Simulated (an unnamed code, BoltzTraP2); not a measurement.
## O: deformation potentials from strained cells

What does a small strain do to the gap and valleys of O?

Calculated with the unnamed code; DFT PBEsol, scalar-relativistic, plane waves, PAW.

## 1. The structure

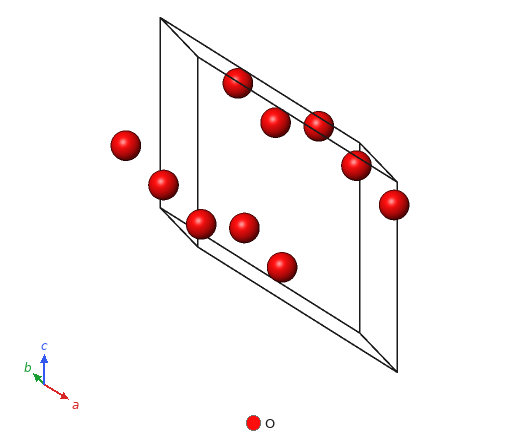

The starting structure, seen slightly off an axis (oxygen red). 1×2×1 cells are drawn. This picture shows the conventional cell, with its axes. Bonds to atoms that aren't drawn are left out. Some periodic images of atoms are drawn too.

## 2. Relaxation

Gaps and masses hang on the geometry, which is therefore relaxed at this level first.

Contents of input.yaml:

```yaml
crystal:
  lattice:
    - [3.2272475372, -1.8911116518, -0.0797382374]
    - [3.2272475372, 1.8911116518, -0.0797382374]
    - [-2.811692269, 0.0, 4.2066417988]
  atoms:
    - { symbol: O, position: [0.016318139, 0.016318139, 0.1303685839], spin: 0.61 }
    - { symbol: O, position: [0.983681861, 0.983681861, 0.8696314161], spin: 0.61 }
kpoints:
  mp_grid: { grid: [10, 10, 8] }
hamiltonian:
  xc: pbesol
scf:
  occupations: { method: gaussian, width: 0.02 }
output:
  forces: true
  stress: true
  eigenvalues: true
  populations: true
  write_density: true
  write_potential: true
  elf: true
  volumetric_format: npy
magnetization:
  spin_polarized: true
relax:
  adjacent_minimum: "off"
  f_tol: 0.005
  max_steps: 80
  cell: { stress_tol: 0.05 }
```

On the command line:

```bash
$ dft run input.yaml --threads 2 --pin off --max-ram 5120MiB --backend cpu --events-out ev --progress --plain --runs-dir out
```

Numbers of over 12 decimals in the logs are rounded to 6 here.

Log:

```text
Engine: dft, x86_64-unknown-linux-gnu
Pseudopotentials: kind: paw
Pseudopotential: O, paw, valence charge 6, recommended cutoff 420 eV (normal), O.paw
Functional definition: PBEsol
  exchange = pbesol_x
  correlation = pbesol_c
Crystal: 2 atoms, lattice volume = 50.499 Å³
[...]
- [3.2272475372, 1.8911116518, -0.0797382374]
    - [-2.811692269, 0.0, 4.2066417988]
  atoms:
    - { symbol: O, position: [0.016318, 0.016318, 0.1303685839] }
    - { symbol: O, position: [0.983682, 0.983682, 0.869631] }
--- Löwdin populations: 2 sites ---
  site symbol       q [e]    m [muB]
     0      O      5.9462     0.9953
     1      O      5.9462     0.9953
  spilling = 0.008964 (of n_electrons = 12.000000)
[key lines of the parts left out:]
SCF converged after 3 iterations
Magnetization: 2.0000 μB (7.0000 up, 5.0000 down)
Free energy (F): -1116.581362 eV
Fermi energy:    -1.910766 eV
P = ⅓ Tr σ = 0.0121 GPa (0.121 kbar)
```

Elapsed: 13 s, on 2 threads of Intel Xeon Platinum 8375C at 2.90GHz (Ice Lake), shared host; peak memory 0.56 GiB; 24 s of CPU time.

Little changed from the start: no atom moved by 0.005 Å and no cell edge by 0.1 %.

This step gave:

```yaml
free_energy: -1116.5814 eV
magnetization: 2.000 μB
absolute_magnetization: 2.035 μB
site_moments: 0.5513, 0.5513 μB
pressure: 0.01207 GPa
energy_per_atom: -558.2907 eV
volume_per_atom: 25.25 Å³
gap_by_spin: 6.082, 6.675 eV
vbm_k: -0.5, -0.5, 0
cbm_k: 0, -0.5, -0.5
gap_on_the_ground_state_mesh: 1.826 eV
direct_gap_on_the_ground_state_mesh: 1.955 eV
```

## 3. Effective masses

Central differences along 13 directions give the curvature at each extremum. Two step lengths are used, which the caption names.

input.yaml, the sections that differ from step 2:

```yaml
scf:
  occupations: { method: gaussian, width: 0.01 }
  n_extra_bands: 8
output:
  eigenvalues: true
  populations: true
  eigenstates:
    kpoints:
      - [0.0, -0.5, -0.5]
      - [0.004109059, -0.495890941, -0.503579958]
      - [-0.002407838, -0.497592162, -0.5]
      - [-0.000101526, -0.500101526, -0.494643937]
      - [0.001202945, -0.495391858, -0.502531412]
      - [0.004608142, -0.498797055, -0.502531412]
      - [0.002833754, -0.497166246, -0.498744104]
      - [0.002977333, -0.497022667, -0.506318721]
      [... 204 more points cut here ...]
checkpoint:
  read: start.run
  write: ck
  compress: false
  write_wavefunctions: false
  write_every: 100000
# crystal, kpoints, hamiltonian, magnetization: as in step 2
# relax: removed
```

Log:

```text
[...]
k-point 2 ↑: bands = [... 2 lower, -9.8961, -9.5705, -9.5639, -3.0444, -2.8991, 3.4308, 6.5207, 8.8996, ... 4 higher]
  k-point 226 ↓: bands = [... 2 lower, -8.7257, -8.1229, -7.8096, -0.8529, -0.6529, 5.7344, 7.1118, 9.4426, ... 4 higher]
--- Löwdin populations: 2 sites ---
  site symbol       q [e]    m [muB]
     0      O      5.9462     0.9953
     1      O      5.9462     0.9953
  spilling = 0.008964 (of n_electrons = 12.000000)
[key lines of the parts left out:]
SCF converged after 2 iterations
Magnetization: 2.0000 μB (7.0000 up, 5.0000 down)
Free energy (F): -1116.581419 eV
Fermi energy:    -1.910730 eV
```

It took 7.1 s on 2 threads; peak memory 0.54 GiB.

This step gave:

```
gap by spin                     : 6.081, 6.675 eV
gap                             : 1.826 eV
least direct gap at the extrema : 1.972 eV
```

Principal masses from central differences at 0.008 and 0.03 1/Å; none where several bands meet, where no mass tensor could be fitted or where the gap at the point is too small for a parabola. Band extrema:

```csv
band,point,k1,k2,k3,valleys in the zone,degeneracy,E - E_VBM (eV),direct gap there (eV),m1 (m_e),m2 (m_e),m3 (m_e),DOS mass of one valley (m_e),conductivity mass (m_e),non-parabolicity (1/eV)
conduction,L_2,0,-0.5,-0.5,2,1,1.826,1.972,3.06,4.14,18.3,6.14,4.81,-
conduction,Γ,0,0,0,1,1,1.951,2.056,5.6,7.97,14.1,8.57,8,-
conduction,M_2,-0.5,-0.5,-0.5,1,1,1.971,2.073,4.73,11.7,57.6,14.7,9.56,-
valence,Y_2,-0.5,-0.5,0,1,1,0,2.167,-,-,-,-,-,-
```

At this level the gap is 1.83 eV. The cell carries a net spin moment of 2.00 μB and an absolute one of 2.04 μB.

## 4. Strained cell: uniform, +0.5 %

Uniform scaling of the cell gives the volume potentials and the stiffness against it.

The cell differs from the one that the last finished run ended in (a 3.741 → 3.760 Å, b 3.741 → 3.760 Å, c 5.060 → 5.085 Å).

Contents of input.yaml:

```yaml
crystal:
  lattice:
    - [3.2433837749, -1.9005672101, -0.0801369286]
    - [3.2433837749, 1.9005672101, -0.0801369286]
    - [-2.8257507303, 0.0, 4.2276750078]
  atoms:
    - { symbol: O, position: [0.016318139, 0.016318139, 0.1303685839], spin: 0.61 }
    - { symbol: O, position: [0.983681861, 0.983681861, 0.8696314161], spin: 0.61 }
kpoints:
  mp_grid: { grid: [8, 8, 6] }
hamiltonian:
  xc: pbesol
scf:
  occupations: { method: gaussian, width: 0.01 }
  n_extra_bands: 6
output:
  forces: true
  stress: true
  eigenvalues: true
  populations: true
  eigenstates:
    kpoints:
      - [0.0, 0.5, 0.5]
      - [0.5, 0.0, 0.5]
      - [0.0, 0.0, 0.0]
      - [0.5, 0.5, 0.5]
      - [0.5, 0.5, 0.0]
  write_potential: true
  volumetric_format: npy
magnetization:
  spin_polarized: true
relax:
  adjacent_minimum: "off"
  f_tol: 0.002
  max_steps: 30
```

Log:

```text
[...]
F+E_penalty+E_count = -1116.58134237 eV   max|allowed force component| = 6.348e-4 eV/Å
  atoms:
    - { symbol: O, position: [0.015922, 0.015922, 0.129530] }
    - { symbol: O, position: [0.984078, 0.984078, 0.870470] }
--- Löwdin populations: 2 sites ---
  site symbol       q [e]    m [muB]
     0      O      5.9462     0.9953
     1      O      5.9462     0.9953
  spilling = 0.008974 (of n_electrons = 12.000000)
[key lines of the parts left out:]
SCF converged after 2 iterations
Magnetization: 2.0000 μB (7.0000 up, 5.0000 down)
Free energy (F): -1116.581342 eV
Fermi energy:    -1.964251 eV
P = ⅓ Tr σ = 0.0083 GPa (0.083 kbar)
```

Run time: 19 s. Hardware: 2 threads; peak memory 0.46 GiB; 36 s of CPU time.

Step by step:

```csv
step,energy less that of the first step (eV),largest force component (eV/Å)
1,0.0000,0.3912
2,-0.0012,0.1155
3,-0.0013,0.0056
4,-0.0013,0.0051
5,-0.0013,0.0049
6,-0.0013,0.0006
7,-0.0013,0.0006
```

The run keeps the 4 symmetry operations that it works with, so distortions that break them were not tested.

From the run's Fermi level; bands 1 to 12 are filled; both spin channels merged, filled and empty levels each in order. Levels at the listed points:

```csv
k1,k2,k3,band 10 (eV),band 11 (eV),band 12 (eV),band 13 (eV),band 14 (eV),band 15 (eV)
0,0.5,0.5,-5.897,-1.238,-1.063,0.9202,1.199,7.444
0.5,0,0.5,-5.897,-1.238,-1.063,0.9202,1.199,7.444
0,0,0,-5.774,-1.185,-1.022,1.036,1.262,5.137
0.5,0.5,0.5,-5.906,-1.139,-1.019,1.06,1.254,7.114
0.5,0.5,0,-5.945,-1.002,-0.9201,1.254,1.393,8.79
```

The pressure is 0.01 GPa.

The energy fell by 0.001 eV; the atoms end within 0.005 Å of the sites as typed.

## 5. Strained cell: uniform, -0.5 %

The opposite sign, so that central differences cancel the even orders.

The cell differs from the one that the last finished run ended in (a 3.760 → 3.723 Å, b 3.760 → 3.723 Å, c 5.085 → 5.034 Å).

Changes to input.yaml since step 4:

```diff
@@ -2,5 +2,5 @@
   lattice:
-    - [3.2433837749, -1.9005672101, -0.0801369286]
-    - [3.2433837749, 1.9005672101, -0.0801369286]
-    - [-2.8257507303, 0.0, 4.2276750078]
+    - [3.2111112995, -1.8816560935, -0.0793395462]
+    - [3.2111112995, 1.8816560935, -0.0793395462]
+    - [-2.7976338077, 0.0, 4.1856085898]
   atoms:
```

Log:

```text
[...]
Crystal: 2 atoms, lattice volume = 49.745 Å³
Basis set: ecut = 420 eV, 969 PW (Γ), exchange–correlation on 50×50×72 points (8 copies of the dense FFT grid, shifted against one another)
Bands: 12, of which v1, the nominal top of the filled ones, is band 6 counted from 1 (5 counted from 0)
Symmetry: 4 space group operations
[...]
F+E_penalty+E_count = -1116.58118494 eV   max|allowed force component| = 7.597e-4 eV/Å
  atoms:
    - { symbol: O, position: [0.016729, 0.016729, 0.131210] }
    - { symbol: O, position: [0.983271, 0.983271, 0.868790] }
--- Löwdin populations: 2 sites ---
  site symbol       q [e]    m [muB]
     0      O      5.9463     0.9953
     1      O      5.9463     0.9953
  spilling = 0.008958 (of n_electrons = 12.000000)
[key lines of the parts left out:]
SCF converged after 5 iterations
Magnetization: 2.0000 μB (7.0000 up, 5.0000 down)
Free energy (F): -1116.581185 eV
Fermi energy:    -1.855039 eV
P = ⅓ Tr σ = 0.0262 GPa (0.262 kbar)
```

Wall time 13 s (2 threads); peak memory 0.46 GiB; 25 s of CPU time.

Step by step:

```csv
step,energy less that of the first step (eV),largest force component (eV/Å)
1,0.0000,0.3991
2,-0.0012,0.1109
3,-0.0013,0.0005
4,-0.0013,0.0004
5,-0.0013,0.0008
```

Forces are held to the 4 operations that the run works with; a distortion that breaks them can't arise in this run.

From the run's Fermi level; bands 1 to 12 are filled; both spin channels merged, filled and empty levels each in order. Levels at the listed points:

```csv
k1,k2,k3,band 10 (eV),band 11 (eV),band 12 (eV),band 13 (eV),band 14 (eV),band 15 (eV)
0,0.5,0.5,-5.886,-1.249,-1.054,0.9052,1.211,7.5
0.5,0,0.5,-5.886,-1.249,-1.054,0.9052,1.211,7.5
0,0,0,-5.753,-1.181,-1.012,1.04,1.274,5.2
0.5,0.5,0.5,-5.893,-1.142,-1.011,1.055,1.262,7.173
0.5,0.5,0,-5.936,-0.9987,-0.9051,1.255,1.411,8.851
```

The pressure is 0.03 GPa.

## 6. Strained cell: along x, +0.5 %

A stretch along x gives the potentials and stresses for that axis.

The cell differs from the one that the last finished run ended in (a 3.723 → 3.755 Å, b 3.723 → 3.755 Å, c 5.034 → 5.068 Å, γ 60.7 → 60.5°).

Changes to input.yaml since step 5:

```diff
@@ -2,5 +2,5 @@
   lattice:
-    - [3.2111112995, -1.8816560935, -0.0793395462]
-    - [3.2111112995, 1.8816560935, -0.0793395462]
-    - [-2.7976338077, 0.0, 4.1856085898]
+    - [3.2433837749, -1.8911116518, -0.0797382374]
+    - [3.2433837749, 1.8911116518, -0.0797382374]
+    - [-2.8257507303, 0.0, 4.2066417988]
   atoms:
```

Log:

```text
[...]
Crystal: 2 atoms, lattice volume = 50.752 Å³
Basis set: ecut = 420 eV, 1011 PW (Γ), exchange–correlation on 54×54×72 points (8 copies of the dense FFT grid, shifted against one another)
Bands: 12, of which v1, the nominal top of the filled ones, is band 6 counted from 1 (5 counted from 0)
Symmetry: 4 space group operations
[...]
F+E_penalty+E_count = -1116.58142923 eV   max|allowed force component| = 3.668e-4 eV/Å
  atoms:
    - { symbol: O, position: [0.016275, 0.016275, 0.130224] }
    - { symbol: O, position: [0.983725, 0.983725, 0.869776] }
--- Löwdin populations: 2 sites ---
  site symbol       q [e]    m [muB]
     0      O      5.9462     0.9953
     1      O      5.9462     0.9953
  spilling = 0.008969 (of n_electrons = 12.000000)
[key lines of the parts left out:]
SCF converged after 5 iterations
Magnetization: 2.0000 μB (7.0000 up, 5.0000 down)
Free energy (F): -1116.581429 eV
Fermi energy:    -1.927632 eV
P = ⅓ Tr σ = 0.0161 GPa (0.161 kbar)
```

The job ended after 14 s (2 threads; peak memory 0.47 GiB).

Hardly anything moved in the relaxation; the energy changed by under 0.2 meV an atom.

From the run's Fermi level; bands 1 to 12 are filled; both spin channels merged, filled and empty levels each in order. Levels at the listed points:

```csv
k1,k2,k3,band 10 (eV),band 11 (eV),band 12 (eV),band 13 (eV),band 14 (eV),band 15 (eV)
0,0.5,0.5,-5.897,-1.243,-1.06,0.914,1.203,7.466
0.5,0,0.5,-5.897,-1.243,-1.06,0.914,1.203,7.466
0,0,0,-5.77,-1.187,-1.018,1.034,1.266,5.157
0.5,0.5,0.5,-5.899,-1.14,-1.016,1.059,1.258,7.114
0.5,0.5,0,-5.94,-0.9987,-0.914,1.257,1.401,8.804
```

## 7. Strained cell: along x, -0.5 %

The same strain reversed: the difference of the two runs gives the linear term.

The cell differs from the one that the last finished run ended in (a 3.755 → 3.727 Å, b 3.755 → 3.727 Å, c 5.068 → 5.052 Å, α 119.9 → 119.7°, β 119.9 → 119.7°, γ 60.5 → 61.0°).

Changes to input.yaml since step 6:

```diff
@@ -2,5 +2,5 @@
   lattice:
-    - [3.2433837749, -1.8911116518, -0.0797382374]
-    - [3.2433837749, 1.8911116518, -0.0797382374]
-    - [-2.8257507303, 0.0, 4.2066417988]
+    - [3.2111112995, -1.8911116518, -0.0797382374]
+    - [3.2111112995, 1.8911116518, -0.0797382374]
+    - [-2.7976338077, 0.0, 4.2066417988]
   atoms:
```

Log:

```text
[...]
Crystal: 2 atoms, lattice volume = 50.247 Å³
Basis set: ecut = 420 eV, 979 PW (Γ), exchange–correlation on 50×50×72 points (8 copies of the dense FFT grid, shifted against one another)
Bands: 12, of which v1, the nominal top of the filled ones, is band 6 counted from 1 (5 counted from 0)
Symmetry: 4 space group operations
[...]
F+E_penalty+E_count = -1116.58132704 eV   max|allowed force component| = 3.351e-5 eV/Å
  atoms:
    - { symbol: O, position: [0.016552, 0.016552, 0.130611] }
    - { symbol: O, position: [0.983448, 0.983448, 0.869389] }
--- Löwdin populations: 2 sites ---
  site symbol       q [e]    m [muB]
     0      O      5.9462     0.9953
     1      O      5.9462     0.9953
  spilling = 0.008963 (of n_electrons = 12.000000)
[key lines of the parts left out:]
SCF converged after 4 iterations
Magnetization: 2.0000 μB (7.0000 up, 5.0000 down)
Free energy (F): -1116.581327 eV
Fermi energy:    -1.893133 eV
P = ⅓ Tr σ = 0.0219 GPa (0.219 kbar)
```

Wall time 14 s (2 threads); peak memory 0.46 GiB; 27 s of CPU time.

No atom moved by 0.005 Å in the relaxation.

From the run's Fermi level; bands 1 to 12 are filled; both spin channels merged, filled and empty levels each in order. Levels at the listed points:

```csv
k1,k2,k3,band 10 (eV),band 11 (eV),band 12 (eV),band 13 (eV),band 14 (eV),band 15 (eV)
0,0.5,0.5,-5.886,-1.244,-1.056,0.9114,1.209,7.479
0.5,0,0.5,-5.886,-1.244,-1.056,0.9114,1.209,7.479
0,0,0,-5.757,-1.178,-1.015,1.045,1.27,5.18
0.5,0.5,0.5,-5.901,-1.141,-1.015,1.057,1.258,7.175
0.5,0.5,0,-5.942,-1.003,-0.9113,1.25,1.404,8.835
```

## 8. Strained cell: along y, +0.5 %

A stretch along y gives the potentials and stresses for that axis.

Changes to input.yaml since step 7:

```diff
@@ -2,5 +2,5 @@
   lattice:
-    - [3.2111112995, -1.8911116518, -0.0797382374]
-    - [3.2111112995, 1.8911116518, -0.0797382374]
-    - [-2.7976338077, 0.0, 4.2066417988]
+    - [3.2272475372, -1.9005672101, -0.0797382374]
+    - [3.2272475372, 1.9005672101, -0.0797382374]
+    - [-2.811692269, 0.0, 4.2066417988]
   atoms:
```

Log:

```text
[...]
Crystal: 2 atoms, lattice volume = 50.752 Å³
Basis set: ecut = 420 eV, 995 PW (Γ), exchange–correlation on 54×54×72 points (8 copies of the dense FFT grid, shifted against one another)
Bands: 12, of which v1, the nominal top of the filled ones, is band 6 counted from 1 (5 counted from 0)
Symmetry: 4 space group operations
[...]
F+E_penalty+E_count = -1116.58139670 eV   max|allowed force component| = 1.133e-3 eV/Å
  atoms:
    - { symbol: O, position: [0.016414, 0.016414, 0.130420] }
    - { symbol: O, position: [0.983586, 0.983586, 0.869580] }
--- Löwdin populations: 2 sites ---
  site symbol       q [e]    m [muB]
     0      O      5.9462     0.9953
     1      O      5.9462     0.9953
  spilling = 0.008969 (of n_electrons = 12.000000)
[key lines of the parts left out:]
SCF converged after 4 iterations
Magnetization: 2.0000 μB (7.0000 up, 5.0000 down)
Free energy (F): -1116.581397 eV
Fermi energy:    -1.928909 eV
P = ⅓ Tr σ = 0.0131 GPa (0.131 kbar)
```

Wall time 6.7 s (2 threads); peak memory 0.47 GiB; 13 s of CPU time.

From the run's Fermi level; bands 1 to 12 are filled; both spin channels merged, filled and empty levels each in order. Levels at the listed points:

```csv
k1,k2,k3,band 10 (eV),band 11 (eV),band 12 (eV),band 13 (eV),band 14 (eV),band 15 (eV)
0,0.5,0.5,-5.892,-1.241,-1.058,0.9162,1.205,7.454
0.5,0,0.5,-5.892,-1.241,-1.058,0.9162,1.205,7.454
0,0,0,-5.766,-1.18,-1.02,1.042,1.263,5.157
0.5,0.5,0.5,-5.905,-1.14,-1.02,1.058,1.252,7.144
0.5,0.5,0,-5.946,-1.002,-0.9162,1.252,1.398,8.82
```

## 9. Strained cell: along y, -0.5 %

The same strain reversed: the difference of the two runs gives the linear term.

Changes to input.yaml since step 8:

```diff
@@ -2,4 +2,4 @@
   lattice:
-    - [3.2272475372, -1.9005672101, -0.0797382374]
-    - [3.2272475372, 1.9005672101, -0.0797382374]
+    - [3.2272475372, -1.8816560935, -0.0797382374]
+    - [3.2272475372, 1.8816560935, -0.0797382374]
     - [-2.811692269, 0.0, 4.2066417988]
```

Log:

```text
[...]
Crystal: 2 atoms, lattice volume = 50.247 Å³
Basis set: ecut = 420 eV, 983 PW (Γ), exchange–correlation on 50×50×72 points (8 copies of the dense FFT grid, shifted against one another)
Bands: 12, of which v1, the nominal top of the filled ones, is band 6 counted from 1 (5 counted from 0)
Symmetry: 4 space group operations
[...]
F+E_penalty+E_count = -1116.58127637 eV   max|allowed force component| = 1.957e-3 eV/Å
  atoms:
    - { symbol: O, position: [0.016899, 0.016899, 0.130704] }
    - { symbol: O, position: [0.983101, 0.983101, 0.869296] }
--- Löwdin populations: 2 sites ---
  site symbol       q [e]    m [muB]
     0      O      5.9462     0.9953
     1      O      5.9462     0.9953
  spilling = 0.008962 (of n_electrons = 12.000000)
[key lines of the parts left out:]
SCF converged after 5 iterations
Magnetization: 2.0000 μB (7.0000 up, 5.0000 down)
Free energy (F): -1116.581276 eV
Fermi energy:    -1.893613 eV
P = ⅓ Tr σ = 0.0199 GPa (0.199 kbar)
```

The job ended after 6.7 s (2 threads; peak memory 0.46 GiB; 13 s of CPU time).

From the run's Fermi level; bands 1 to 12 are filled; both spin channels merged, filled and empty levels each in order. Levels at the listed points:

```csv
k1,k2,k3,band 10 (eV),band 11 (eV),band 12 (eV),band 13 (eV),band 14 (eV),band 15 (eV)
0,0.5,0.5,-5.89,-1.247,-1.054,0.9083,1.21,7.494
0.5,0,0.5,-5.89,-1.247,-1.054,0.9083,1.21,7.494
0,0,0,-5.759,-1.179,-1.011,1.043,1.275,5.181
0.5,0.5,0.5,-5.891,-1.141,-1.01,1.057,1.264,7.149
0.5,0.5,0,-5.933,-1.003,-0.9083,1.25,1.408,8.808
```

(Part 1 of 2 ends here.)

[Launcher and loader lines and one remark on files are left out of these logs.]

[Logs are printed without paths, hosts, clocks, repeated set-up lines and the standing remarks that a program may print on its own settings, such as how far it seeks lower states.]

[Hosts, paths, dates, database ids (printed as entryN), source tags and the programs' standing remarks are cut or masked in the printed files.]
